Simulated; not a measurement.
# Al₅W in the zone of its parent lattice

Al₅W (space group P6₃22, No. 182); a = 4.864 Å and c = 8.832 Å. The primitive cell is three times as large as that of a simpler lattice with four atoms a cell, if the elements that take turns on its sites are counted as one. Left: every level that holds over 1.5 % of a small-cell state at that k, drawn alike. Right: the same levels with an area in proportion to that share. Calculated with the LDA functional (a plane-wave cutoff of 420 eV and 12 × 12 × 4 k-points). Zero is the Fermi level. Labels are those of the small cell's zone, taken as ideal.

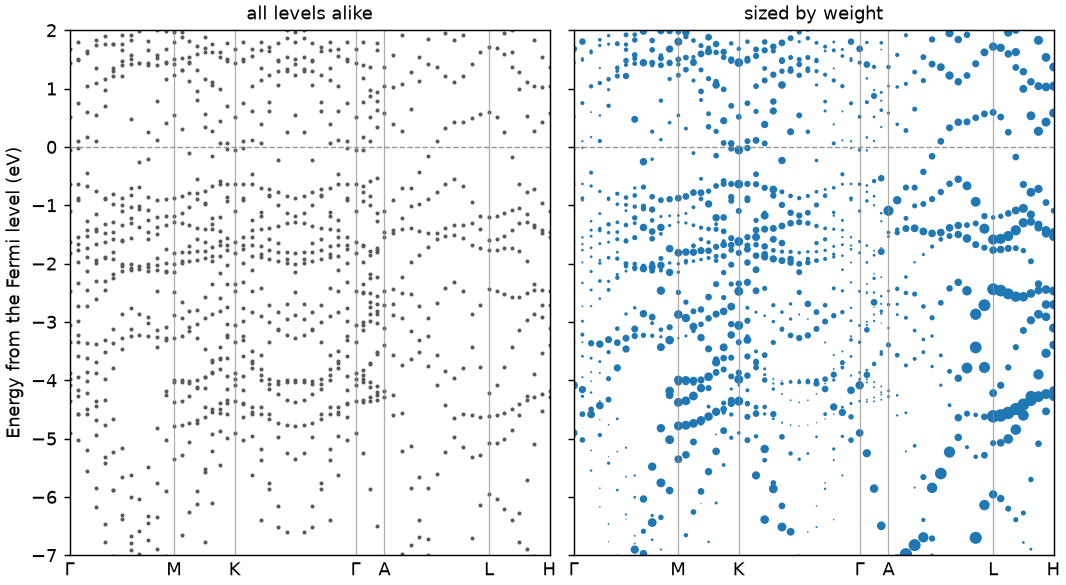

Levels that hold at least 0.8 of a state, those at one energy counted together, carry 33 % of the filled weight down to −5.0 eV, fragments under one half 38 %. Parts of the simple lattice's bands survive, others are split by the order. Deeper bands aren't counted, and may be mixed less or more.

**Why are some of the bands faint?** The true cell is three times as large, so three wave vectors of the small cell fold onto one, and the order mixes their states. A state's shares over them add up to one. A state that is faint here has its weight at the others.

Spin–orbit coupling is left out; with W it would split and shift some states. Whether Al₅W takes this structure at room conditions isn't tested here.

The run (SCF, states at listed k-points, bands and DOS, LDA, Al5W, 12 atoms, k-mesh 12×12×4, cutoff 420 eV, dense mesh 12×12×6) took 32 s on 4 threads of Arm Neoverse V2, shared host.
